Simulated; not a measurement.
# Run report: ZnS, single-point calculation

ZnS (4 atoms in the cell), computed with DFT, PBE, dispersion d3bjatm, plane waves, PAW, no spin polarisation.

The structure derives from an entry of the Crystallography Open Database. Figures and captions count atoms from 1; the log counts them from 0 in places.

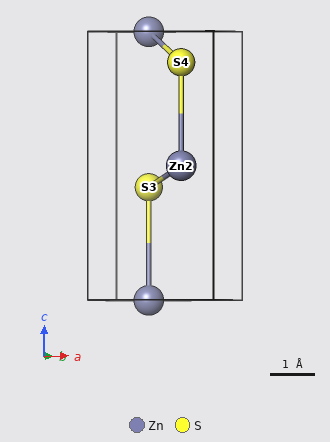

The structure as given in the input (ball-and-stick view of the cell of the calculation, seen at an oblique angle; atoms are numbered from 1 in the order of the input). An atom can appear more than once, as a periodic image.

### Key numbers

| quantity | value |
| --- | --- |
| outcome | converged |
| space group (tolerance 0.01 Å) | P3m1 (156) |
| electrons treated | 36 |
| free energy | −8446.3516 eV |
| Fermi energy | 6.991 eV |
| gap on the k-point mesh | 2.24 eV |
| pressure | 1.05 GPa |
| largest force (length of the vector) | 1.556 eV/Å |
| hardware | 2 threads of Intel Xeon @ 2.50GHz (Skylake/Cascade Lake), 32 GiB of memory available, shared host |
| wall time | 12 s (CPU time 23 s) |
| peak memory | 0.44 GiB |

### Notes

Settings chosen away from the usual ones: scf.mixing.algorithm set to anderson; scf.mixing.beta set to 0.5; scf.mixing.ndim set to 4; hamiltonian.dispersion set to d3bjatm.

### Input
```yaml
crystal:
  lattice:
    - [3.8109987816, 0.0, 0.0]
    - [-1.9054993908, 3.3004217586, 0.0]
    - [0.0, 0.0, 6.234]
  atoms:
    - { symbol: Zn, position: [0.3333333333, 0.6666666667, 0.0] }
    - { symbol: Zn, position: [0.6666666667, 0.3333333333, 0.5] }
    - { symbol: S, position: [0.3333333333, 0.6666666667, 0.4210923965] }
    - { symbol: S, position: [0.6666666667, 0.3333333333, 0.885] }
basis:
  ecutwfc: 420
kpoints:
  mp_grid: { grid: [12, 12, 6] }
hamiltonian:
  xc: pbe
  dispersion: d3bjatm
scf:
  occupations: { method: gaussian, width: 0.05 }
  mixing: { algorithm: anderson, beta: 0.5, ndim: 4 }
output:
  forces: true
  eigenvalues: true
  stress: true
```

Launch command:
```bash
dft run input.yaml --threads 2 --pin off --max-ram 5120MiB --backend cpu --events-out ev --progress --plain --runs-dir out
```

### Log
```
Engine: dft, x86_64-unknown-linux-gnu
Pseudopotentials: kind: paw
Pseudopotential: Zn, paw, valence charge 12, recommended cutoff 420 eV (normal), Zn.paw
Pseudopotential: S, paw, valence charge 6, recommended cutoff 420 eV (normal), S.paw
Functional definition: PBE
  parameter kappa = 0.804
  parameter beta = 0.06672455060314922
  exchange = pbe_x(kappa = kappa, mu = beta*pi^2/3)
  correlation = pbe_c(beta = beta)
Crystal: 4 atoms, lattice volume = 78.411 Å³
Basis set: ecut = 420 eV, 1521 PW (Γ), exchange–correlation on 54×54×90 points (8 copies of the dense FFT grid, shifted against one another)
Bands: 22, of which v1, the nominal top of the filled ones, is band 18 counted from 1 (17 counted from 0)
Symmetry: 6 space group operations
Space group: P3m1 (ITA 156), of the structure as read, at distance tolerance 4.3e-5 Å
k-points: 100 of 864 (time reversal used)
Non-local potential: Zn, projectors of the file, l = 0: 2, l = 1: 2, l = 2: 3, l = 3: 1
Non-local potential: S, projectors of the file, l = 0: 2, l = 1: 2, l = 2: 2
PAW form: soft (Blöchl's): semilocal exchange-correlation on the pseudo side does not see the compensation charge
PAW one-centre angular grid: Zn, 590 points (default); XC on 64 Gauss nodes
PAW one-centre angular grid: S, 110 points (default); XC on 64 Gauss nodes
Initial density: superposition of atomic densities (neutral atoms: chi_scale 0, normalization atom), corrected by the library's trained network
Initial wavefunctions: pseudopotential atomic-orbital guess
Functional: x = pbe(κ = 0.804, μ = 0.2195149727645171), c = pbe(β = 0.06672455060314922)
SCF iter   1: F=—  HF=-8446.351382 eV  |F-HF|=—  |Δ(HF+E_count)|=         —  Δρ=7.00e-4  dr2=3.29e-4  ethr=1.77e-3  ⟨swp⟩=6.0  Hψ=10636  notcnv=0
preconditioner: auto → Resta (q_TF=auto, 2.396 Å⁻¹)  ε∞=6.6  [insulator: Δε(μ)=2.240 eV  Ē_g=10.651 eV  σ=0.050 eV  W_gap=1.00  n_scr=22 (ndim 4)  ℏωp=25.2 eV  f_vac=0.043  D(μ)=0.00/eV (n_scr^D=0)  ε∞_Penn≈6.6]
SCF iter   2: F=—  HF=-8446.351470 eV  |F-HF|=—  |Δ(HF+E_count)|=   8.81e-5  Δρ=4.66e-4  dr2=1.56e-4  ethr=9.14e-7  ⟨swp⟩=3.1  Hψ=5172  notcnv=0  κ⁻¹=1.0e0(r=1)
SCF iter   3: F=—  HF=-8446.351562 eV  |F-HF|=—  |Δ(HF+E_count)|=   9.18e-5  Δρ=1.21e-4  dr2=1.73e-5  ethr=4.35e-7  ⟨swp⟩=3.0  Hψ=3986  notcnv=0  κ⁻¹=4.8e-2(r=2)
SCF iter   4: F=—  HF=-8446.351555 eV  |F-HF|=—  |Δ(HF+E_count)|=   6.77e-6  Δρ=6.84e-5  dr2=6.54e-6  ethr=4.81e-8  ⟨swp⟩=2.8  Hψ=4433  notcnv=0  κ⁻¹=5.6e-3(r=3)
SCF iter   5: F=—  HF=-8446.351556 eV  |F-HF|=—  |Δ(HF+E_count)|=   9.11e-7  Δρ=4.99e-5  dr2=2.15e-6  ethr=1.82e-8  ⟨swp⟩=2.0  Hψ=3631  notcnv=0  κ⁻¹=7.5e-3(r=3)
SCF iter   6: F=—  HF=-8446.351557 eV  |F-HF|=—  |Δ(HF+E_count)|=   6.64e-7  Δρ=2.42e-5  dr2=3.60e-7  ethr=5.98e-9  ⟨swp⟩=2.0  Hψ=3802  notcnv=0  κ⁻¹=1.8e-2(r=3)
SCF iter   7: F=—  HF=-8446.351557 eV  |F-HF|=—  |Δ(HF+E_count)|=   2.87e-7  Δρ=1.30e-5  dr2=1.04e-7  ethr=2.78e-10  ⟨swp⟩=4.8  Hψ=9362  notcnv=0  κ⁻¹=4.3e-3(r=3)
SCF iter   8: F=-8446.351557 eV  HF=-8446.351557 eV  |F-HF|=2.19e-8  |Δ(HF+E_count)|=   3.69e-8  Δρ=3.59e-6  dr2=6.97e-9  ethr=2.78e-10  ⟨swp⟩=4.9  Hψ=9435  notcnv=0
SCF 1 converged in 8 iterations: F = -8446.351557 eV  dr2 = 6.97e-9
  greatest PAW one-centre occupation: 0.985 electrons in one spin orbital (limit 2), on the Zn atom at site 0 (counted from 0), in its partial waves of l = 2
```

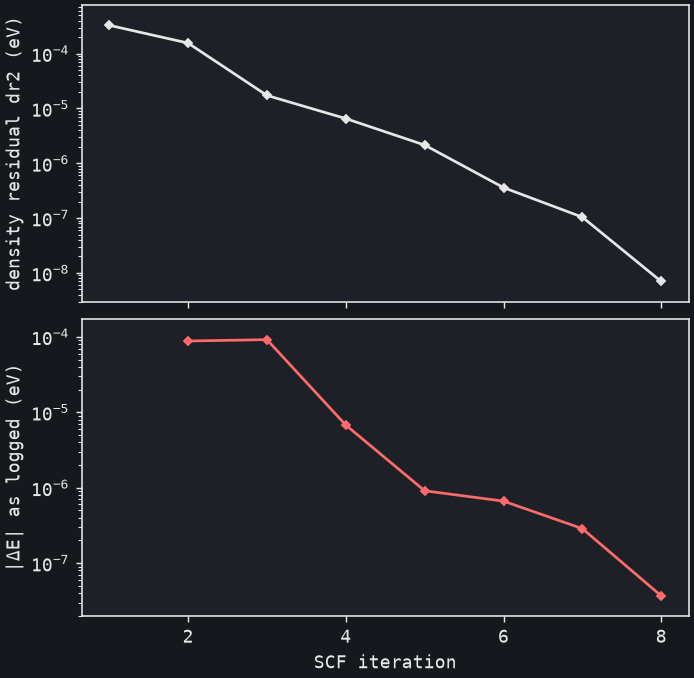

Convergence of the self-consistent field: density residual dr2 and size of the energy change against the SCF iteration. The residual falls at every step.

```
SCF converged after 8 iterations
Stability not checked: this state was not tested for a lower state beside it, because the mixer in use, unlike msr1, does not test its closes by its own steps (another_mixer; see scf.mixing.algorithm and scf.lower_state_search)
Free energy (F): -8446.351557 eV
Harris-Foulkes:  -8446.351557 eV  (|F-HF|=2.19e-8)
Internal energy: -8446.351557 eV  (E = F + TS)
E sigma→0 (E₀):  -8446.351557 eV
Fermi energy:    6.990830 eV
--- Per-component energies (eV) ---
  E_band       = 11.413871
  E_kinetic    = 477.763321
  E_local      = -4091.689520  (includes V_loc(G=0)·N_el)
  E_nonlocal   = 1285.337210
  E_hartree    = 1711.881383
  E_xc         = -469.315934
  E_vxc        = -279.778967  (∫ρ·V_xc dr)
  E_paw        = -4856.693862  (= ΣΔE_a)
  E_vpaw       = -803.981647  (= ΣTr[D̂ρ^β])
  E_aug_tail   = -0.000751  (compensation charges beyond the density's cutoff)
  E_ewald      = -2502.474044
  E_disp       = -1.159361  (pairwise vdW)
  E_smearing   = -0.000000  (= −TS)
  E_closure    = 0.000000  (closes the sum)
  Σ components = -8446.351557   (vs F -8446.351557, Δ=0.00e0)
--- Forces (eV/Å), atoms counted from 1 ---
  atom   1  Zn     0.00000000    -0.00000000     0.58356691
  atom   2  Zn     0.00000000     0.00000000     0.51720088
  atom   3  S      0.00000000    -0.00000000    -1.55560158
  atom   4  S     -0.00000000     0.00000000     0.45484294
  max |Σ_I F_I| component: 9.16e-6 eV/Å
--- Stress (GPa, compression-positive) ---
        2.475049       0.000000       0.000000
        0.000000       2.475049      -0.000000
       -0.000000      -0.000000      -1.814210
  P = ⅓ Tr σ = 1.0453 GPa (10.453 kbar)
--- Band table (eV; the first three rows and the last of 100) ---
  k-point 0: bands = ["-7.3800", "-6.4473", "-0.6759", "-0.6759", "-0.4701", "-0.4701", "-0.3951", "-0.0690", "-0.0690", "0.0383", "0.0383", "0.2057", "0.9778", "5.0354", "5.0354", "5.8252", "5.8252", "5.8697", "8.1120", "8.7441", "12.0964", "12.0964"]
  k-point 1: bands = ["-7.3326", "-6.5121", "-0.6768", "-0.6768", "-0.4722", "-0.4722", "-0.4039", "-0.0638", "-0.0638", "0.0153", "0.0356", "0.0356", "1.3909", "5.0801", "5.0801", "5.3369", "5.7737", "5.7737", "8.5333", "8.8661", "12.1242", "12.1242"]
  k-point 2: bands = ["-7.2068", "-6.6726", "-0.6784", "-0.6784", "-0.4763", "-0.4763", "-0.4247", "-0.1796", "-0.0525", "-0.0525", "0.0290", "0.0290", "2.2126", "4.3276", "5.1985", "5.1985", "5.6417", "5.6417", "8.9681", "9.2850", "11.7558", "12.2271"]
  k-point 99: bands = ["-6.1746", "-6.1246", "-0.3733", "-0.3606", "-0.3528", "-0.3002", "-0.2005", "-0.1301", "-0.1092", "-0.0289", "0.3047", "0.3059", "0.9618", "1.1847", "2.3866", "2.8433", "4.7161", "4.8764", "9.9611", "10.6934", "12.2298", "12.8099"]
```

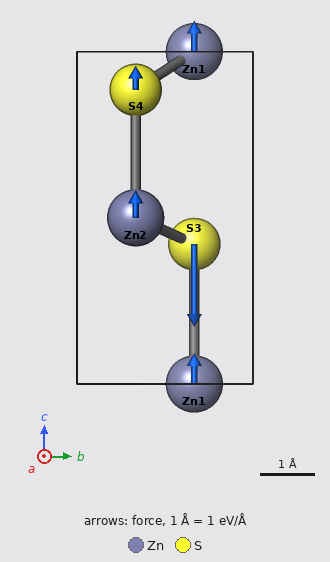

Forces on the atoms as blue arrows (ball-and-stick view of the cell of the calculation, along the a axis; atoms are numbered from 1 in the order of the input). The largest act on S3 (1.56 eV/Å); Zn1 (0.58 eV/Å); Zn2 (0.52 eV/Å). The geometry is not a stationary point of this energy.

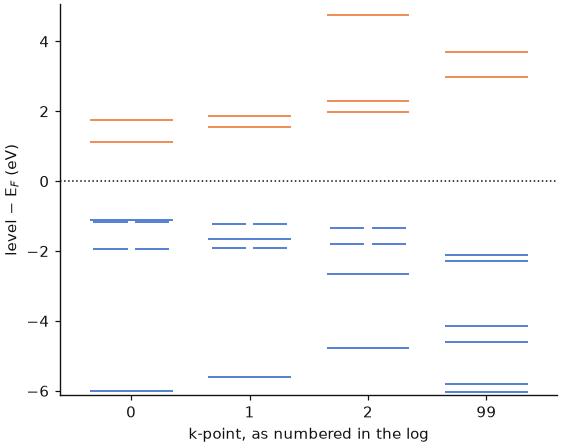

Kohn–Sham levels near the Fermi level (dotted) at the few k-points that the log prints; levels within 0.02 eV of each other stand side by side. Among these points the highest filled and lowest empty levels are 2.24 eV apart, which is the gap on the mesh.
